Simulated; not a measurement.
**H₂S (triplet): inputs that go wrong at distance H1–H2 along a hydrogen transfer = 0.974 Å**

2 inputs are run for H₂S (triplet) as typed; the log has to tell whether the result can be used and what must change.

Method: the settings change from run to run; program: unnamed code, Gaussian basis.

5 further runs of the same task are left out: 4 that didn't finish, 1 set aside as unsound or not needed.

**1. The system**

The geometry derives from fragments relaxed apart (PBE0/def2-TZVP) and kept rigid, so it is no stationary point. A hydrogen atom is moved between rigid fragments.

3 atoms, charge 0, spin multiplicity 3.

Atoms are counted from 1 here; the program's logs count them from 0.

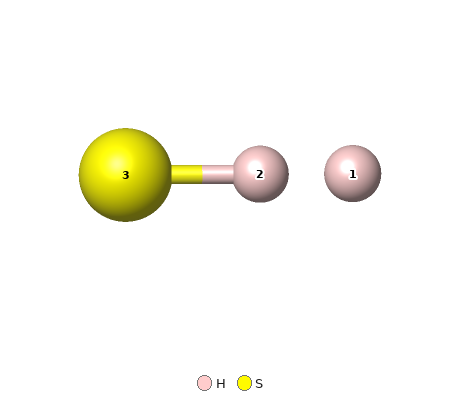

The geometry (hydrogen pink, sulfur yellow); atoms are numbered from 1 in the order of the file.

Geometry (Å):

```xyz
3
H2S
H     0.00000    0.00000   -1.12200
H     0.00000    0.00000   -0.14800
S     0.00000    0.00000    1.27000
```

**2. Try 1**

Input file in.yaml:

```yaml
crystal:
  periodic: [false, false, false]
  atoms:
    - {symbol: H, position_ang: [0.000000, 0.000000, -1.122000]}
    - {symbol: H, position_ang: [0.000000, 0.000000, -0.148000]}
    - {symbol: S, position_ang: [0.000000, 0.000000, 1.270000]}
basis:
  gaussian: {orbitals: cc-pVDZ}
magnetization: {spin_polarized: false, initial_magnetization: 2}
correlation: {method: sc_nevpt2, electrons: all, active_space: {window: {electrons: 8, orbitals: 5}}}
output: {forces: true}
```

Command:

```sh
$ dft run in.yaml --threads 1 --pin off --events-out ev --progress --plain --max-ram 2393MiB
```

Standard output:

```text
Functional definition: HF
  name "HF"
  cite "Fock, Z. Phys. 61, 126 (1930) doi:10.1007/BF01340294"
  parent pbe
  exchange = exact_x
  correlation = 0
280 factors; integrals over basis functions are off by at most 1.2e-3 eV
mean field evaluation 1: about -10844.9996 eV, gradient 6.9e0 eV
mean field evaluation 2: about -10845.0110 eV, gradient 6.9e0 eV
mean field evaluation 4: about -10845.3091 eV, gradient 8.0e-1 eV
mean field evaluation 8: about -10845.3255 eV, gradient 2.6e-1 eV
mean field evaluation 16: about -10841.8574 eV, gradient 2.0e1 eV
mean field evaluation 32: about -10843.6879 eV, gradient 1.0e-6 eV
mean field -10845.32870649 eV, -398.5584787359 hartree, gradient 2.5e-6 eV, S^2 2.000000; 5 other end points of the search recorded, 0 dependent functions left out
reference -10845.32870649 eV, -398.5584787359 hartree; 10, 8 occupied and 18, 20 virtual orbitals, 280 factors
state -10845.32870649 eV, -398.5584787359 hartree
state -10845.32870649 eV, -398.5584787359 hartree; corrected -10848.80798326 eV, -398.6863397987 hartree
the calculation of the forces begins
Error: an active orbital is full or empty, and SC-NEVPT2 has no forces then: leave it out of the active space
```

Wall time 0.36 s (1 thread of Arm Neoverse V1, shared host).

**Diagnosis.** The run stopped with an error. It says: «an active orbital is full or empty, and SC-NEVPT2 has no forces then: leave it out of the active space». Cure: drop the forces, or choose an active space whose orbitals are all partly filled.

**3. Try 2**

Input file in.yaml:

```yaml
crystal:
  periodic: [false, false, false]
  atoms:
    - {symbol: H, position_ang: [0.050000, 0.050000, -0.098000]}
    - {symbol: H, position_ang: [0.000000, 0.000000, -0.148000]}
    - {symbol: S, position_ang: [0.000000, 0.000000, 1.270000]}
basis:
  gaussian: {orbitals: def2-mTZVP}
magnetization: {spin_polarized: true, initial_magnetization: 2}
hamiltonian: {xc: hf}
output: {orbitals: {seedname: orbitals}}
```

The command is unchanged.

Standard output:

```text
Functional definition: HF
  name "HF"
  cite "Fock, Z. Phys. 61, 126 (1930) doi:10.1007/BF01340294"
  parent pbe
  exchange = exact_x
  correlation = 0
263 factors; integrals over basis functions are off by at most 5.7e-4 eV
mean field evaluation 1: about -10719.8063 eV, gradient 1.0e1 eV
mean field evaluation 2: about -10719.8080 eV, gradient 1.0e1 eV
mean field evaluation 4: about -10720.5417 eV, gradient 5.5e-1 eV
mean field evaluation 8: about -10720.5462 eV, gradient 1.1e-3 eV
mean field evaluation 16: about -10720.5092 eV, gradient 1.2e0 eV
mean field evaluation 32: about -10720.3619 eV, gradient 3.3e0 eV
mean field evaluation 64: about -10719.8066 eV, gradient 1.0e1 eV
mean field -10720.54618549 eV, -393.9728056697 hartree, gradient 2.6e-6 eV, S^2 2.008112; 4 other end points of the search recorded, 0 dependent functions left out
reference -10720.54618549 eV, -393.9728056697 hartree; 10, 8 occupied and 18, 20 virtual orbitals, 263 factors
Total energy: -10720.54618549 eV, -393.9728056697 hartree
```

Wall time 0.24 s (1 thread of Arm Neoverse V1, shared host).

Diagnosis: The run converged, which proves nothing about the input. One atom lies on top of another. The shortest distance is 0.09 Å, against 0.97 Å in the geometry of step 1. Its energy belongs to another geometry. Cure: restore its position.

**4. How the runs ended**

```csv
try,level,ended,cause,time
1,"NEVPT2(8,5)/cc-pVDZ",stopped by an error,"an active orbital is full or empty, and SC-NEVPT2 has no forces then: leave it out of the active space",0.36 s
2,HF/def2-mTZVP,converged,one atom lies on top of another,0.24 s
```

1 stopped by an error, 1 converged. The input that converges on a wrong geometry or spin is the dangerous one: no error points at it, so geometry and ⟨S²⟩ have to be checked.
